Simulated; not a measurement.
# Density-of-states calculation of AlNi₃

AlNi₃ (4 atoms in the cell), computed with DFT PBE, scalar-relativistic, plane waves, PAW, no spin polarisation.

The structure derives from a Materials Project entry. It belongs to a series of runs on one base structure; here: input drawn at random. Figures and captions count atoms from 1; the log counts them from 0 in places.

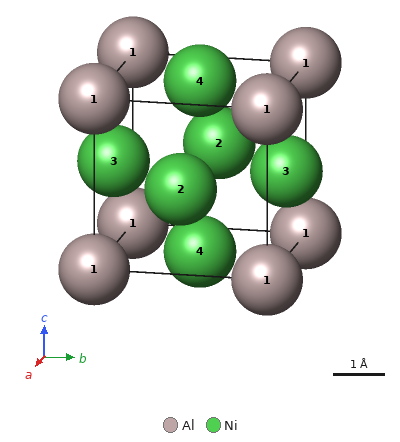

Fig. 1: The structure (spheres-only view of the cell of the calculation, seen slightly off an axis; atoms are numbered from 1 in the order of the input).

Input file
```yaml
crystal:
  lattice:
    - [3.5230547267, 0.0, 0.0]
    - [0.0, 3.5230547267, 0.0]
    - [0.0, 0.0, 3.5230547267]
  atoms:
    - { symbol: Al, position: [0.0, 0.0, 0.0] }
    - { symbol: Ni, position: [0.0, 0.5, 0.5] }
    - { symbol: Ni, position: [0.5, 0.0, 0.5] }
    - { symbol: Ni, position: [0.5, 0.5, 0.0] }
basis:
  ecutwfc: 420
kpoints:
  mp_grid: { kspacing: 0.57 }
hamiltonian:
  xc: pbe
scf:
  occupations: { method: gaussian, width: 0.1 }
output:
  forces: true
  stress: true
  eigenvalues: true
  dos: { projected: true }
```

Machine: 1 thread of an x86-64 CPU, shared host.

Launched with:
```bash
dft run input.yaml --threads 1 --pin off --max-ram 1331MiB --backend cpu --events-out ev --progress --plain --runs-dir out
```

Log
```
Engine: dft, x86_64-unknown-linux-gnu
Pseudopotentials: kind: paw
Pseudopotential: Al, paw, valence charge 3, recommended cutoff 420 eV (normal), Al.paw
Pseudopotential: Ni, paw, valence charge 18, recommended cutoff 420 eV (normal), Ni.paw
Functional definition: PBE
  parameter kappa = 0.804
  parameter beta = 0.06672455060314922
  exchange = pbe_x(kappa = kappa, mu = beta*pi^2/3)
  correlation = pbe_c(beta = beta)
Crystal: 4 atoms, lattice volume = 43.728 Å³
Basis set: ecut = 420 eV, 847 PW (Γ), exchange–correlation on 48×48×48 points (8 copies of the dense FFT grid, shifted against one another)
Bands: 35, of which v1, the nominal top of the filled ones, is band 29 counted from 1 (28 counted from 0)
Symmetry: 48 space group operations
Space group: Pm-3m (ITA 221), of the structure as read, at distance tolerance 3.5e-5 Å
k-points: 10 of 64
Non-local potential: Al, projectors of the file, l = 0: 2, l = 1: 2, l = 2: 1
Non-local potential: Ni, projectors of the file, l = 0: 3, l = 1: 2, l = 2: 3, l = 3: 1
PAW form: soft (Blöchl's): semilocal exchange-correlation on the pseudo side does not see the compensation charge
PAW one-centre angular grid: Al, 110 points (default); XC on 64 Gauss nodes
PAW one-centre angular grid: Ni, 590 points (default); XC on 64 Gauss nodes
Initial density: superposition of atomic densities (neutral atoms: chi_scale 0, normalization atom), corrected by the library's trained network
Initial wavefunctions: pseudopotential atomic-orbital guess
Functional: x = pbe(κ = 0.804, μ = 0.2195149727645171), c = pbe(β = 0.06672455060314922)
SCF iter   1: F=—  HF=-18058.426608 eV  |F-HF|=—  |Δ(HF+E_count)|=         —  Δρ=3.66e-3  dr2=2.74e-3  ethr=1.77e-3  ⟨swp⟩=6.2  Hψ=1267  notcnv=0
preconditioner: auto → Kerker (q_TF=auto, 2.852 Å⁻¹)  [metal: Δε(μ)=0.059 eV  Ē_g=7.578 eV  σ=0.100 eV  W_gap=0.31  n_scr=18 (ndim 8)  ℏωp=32.3 eV  f_vac=0.001  D(μ)=4.46/eV (n_scr^D=56)]
SCF iter   2: F=—  HF=-18058.426483 eV  |F-HF|=—  |Δ(HF+E_count)|=   1.25e-4  Δρ=1.72e-3  dr2=5.69e-4  ethr=4.80e-6  ⟨swp⟩=2.0  Hψ=675  notcnv=0
SCF iter   3: F=—  HF=-18058.426460 eV  |F-HF|=—  |Δ(HF+E_count)|=   2.24e-5  Δρ=2.95e-4  dr2=2.74e-5  ethr=9.98e-7  ⟨swp⟩=2.0  Hψ=384  notcnv=0
SCF iter   4: F=—  HF=-18058.426377 eV  |F-HF|=—  |Δ(HF+E_count)|=   8.36e-5  Δρ=1.15e-4  dr2=5.85e-6  ethr=4.81e-8  ⟨swp⟩=2.1  Hψ=511  notcnv=0
SCF iter   5: F=—  HF=-18058.426376 eV  |F-HF|=—  |Δ(HF+E_count)|=   1.10e-6  Δρ=2.08e-5  dr2=2.41e-7  ethr=1.03e-8  ⟨swp⟩=2.1  Hψ=444  notcnv=0
SCF iter   6: F=-18058.426376 eV  HF=-18058.426376 eV  |F-HF|=4.40e-8  |Δ(HF+E_count)|=   2.11e-9  Δρ=1.21e-5  dr2=6.64e-8  ethr=1.75e-10  ⟨swp⟩=7.0  Hψ=1422  notcnv=0
SCF 1 converged in 6 iterations: F = -18058.426376 eV  dr2 = 6.64e-8
  greatest PAW one-centre occupation: 1.000 electrons in one spin orbital (limit 2), on the Ni atom at site 2 (counted from 0), in its partial waves of l = 1
```

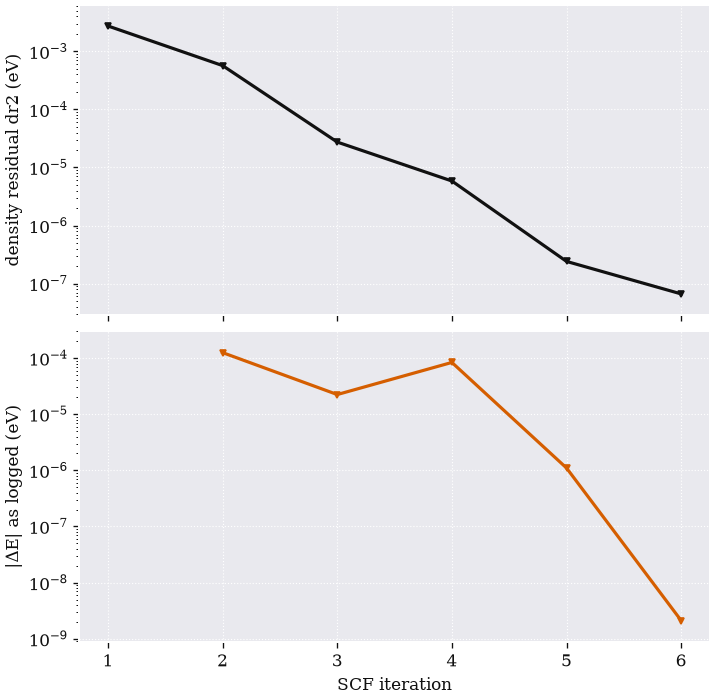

Fig. 2: Convergence of the self-consistent field: density residual dr2 and size of the energy change against the SCF iteration. The residual falls at every step.

```
SCF converged after 6 iterations
Free energy (F): -18058.426376 eV
Harris-Foulkes:  -18058.426376 eV  (|F-HF|=4.40e-8)
Internal energy: -18058.404366 eV  (E = F + TS)
E sigma→0 (E₀):  -18058.415371 eV
Entropy (-TS):   -0.022009 eV (-5.502 meV/atom)
Fermi energy:    16.496225 eV
--- Per-component energies (eV) ---
  E_band       = -899.512329
  E_kinetic    = 879.660028
  E_local      = -11870.617731  (includes V_loc(G=0)·N_el)
  E_nonlocal   = 1917.572618
  E_hartree    = 5059.968284
  E_xc         = -297.708636
  E_vxc        = -361.764512  (∫ρ·V_xc dr)
  E_paw        = -5359.101093  (= ΣΔE_a)
  E_vpaw       = -1584.309981  (= ΣTr[D̂ρ^β])
  E_aug_tail   = 0.001706  (compensation charges beyond the density's cutoff)
  E_ewald      = -8388.179542
  E_smearing   = -0.022009  (= −TS)
  E_closure    = -0.000000  (closes the sum)
  Σ components = -18058.426376   (vs F -18058.426376, Δ=0.00e0)
--- Forces (eV/Å), atoms counted from 1 ---
  atom   1  Al     0.00000000    -0.00000000    -0.00000000
  atom   2  Ni     0.00000000    -0.00000000     0.00000000
  atom   3  Ni     0.00000000    -0.00000000     0.00000000
  atom   4  Ni    -0.00000000     0.00000000     0.00000000
  max |Σ_I F_I| component: 7.57e-29 eV/Å
--- Stress (GPa, compression-positive) ---
        6.706281       0.000000       0.000000
       -0.000000       6.706281       0.000000
        0.000000       0.000000       6.706281
  P = ⅓ Tr σ = 6.7063 GPa (67.063 kbar)
--- Band table (eV; the first three rows and the last of 10) ---
  k-point 0: bands = ["-86.5097", "-86.4762", "-86.4762", "-46.9679", "-46.9679", "-46.9679", "-46.8984", "-46.8984", "-46.8984", "-46.8048", "-46.8048", "-46.8048", "6.2297", "12.0064", "12.7441", "12.7441", "13.1858", "13.1858", "13.1858", "15.1776", "15.1776", "15.1776", "16.0156", "16.0156", "16.3924", "16.6608", "16.6608", "16.6608", "17.2794", "17.2794", "17.2794", "23.2169", "23.2169", "24.0578", "28.9002"]
  k-point 1: bands = ["-86.5054", "-86.4804", "-86.4762", "-46.9564", "-46.9564", "-46.9498", "-46.9020", "-46.9020", "-46.8992", "-46.8247", "-46.8127", "-46.8127", "6.9997", "11.7562", "12.5174", "13.2146", "13.2913", "13.2913", "13.3647", "14.8062", "14.8062", "14.9822", "15.3586", "15.7775", "15.7775", "15.8732", "15.9859", "16.1359", "16.6614", "19.1428", "19.1428", "23.1332", "23.8986", "25.9106", "25.9106"]
  k-point 2: bands = ["-86.4985", "-86.4873", "-86.4761", "-46.9405", "-46.9405", "-46.9225", "-46.9095", "-46.9095", "-46.8999", "-46.8539", "-46.8211", "-46.8211", "8.8181", "9.5715", "12.8922", "13.4216", "13.4216", "13.6034", "13.8983", "14.4887", "14.4887", "14.7266", "14.8287", "15.3570", "15.3915", "15.3915", "15.5420", "16.0834", "16.6621", "22.1354", "22.1354", "22.1406", "22.1406", "23.0166", "24.4355"]
  k-point 9: bands = ["-86.4872", "-86.4872", "-86.4872", "-46.9787", "-46.9744", "-46.9744", "-46.9744", "-46.8472", "-46.8472", "-46.8472", "-46.7906", "-46.7906", "10.6825", "12.4574", "12.4574", "12.4574", "14.3087", "14.3087", "14.3087", "14.4853", "14.4853", "14.4853", "15.2261", "15.2261", "15.2261", "15.4922", "15.4922", "16.1713", "16.4471", "16.4471", "16.4471", "20.1156", "20.7232", "20.7232", "20.7232"]
```

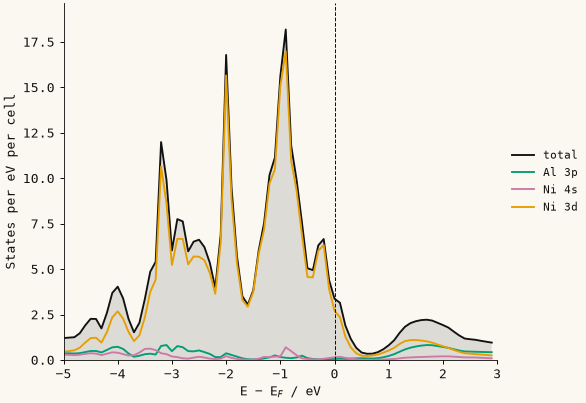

Fig. 3: Density of states (projected on Löwdin-orthogonalised atomic shells), with energies from the Fermi level. There are states at the Fermi level: a metal at this level of theory.

Key numbers

```csv
quantity,value
outcome,converged
space group (tolerance 0.01 Å),Pm-3m (221)
electrons treated,57
free energy,−18058.4264 eV
Fermi energy,16.496 eV
gap on the k-point mesh,none (metallic)
pressure,6.71 GPa
largest force (length of the vector),under 0.001 eV/Å
wall time,7 s (CPU time 3 s; the host was busy)
peak memory,0.3 GiB
```

Notes

The run has no spin polarisation, so a magnetic state may lie lower. The cell is under a pressure of 6.7 GPa at this level, so it is not at its equilibrium volume.
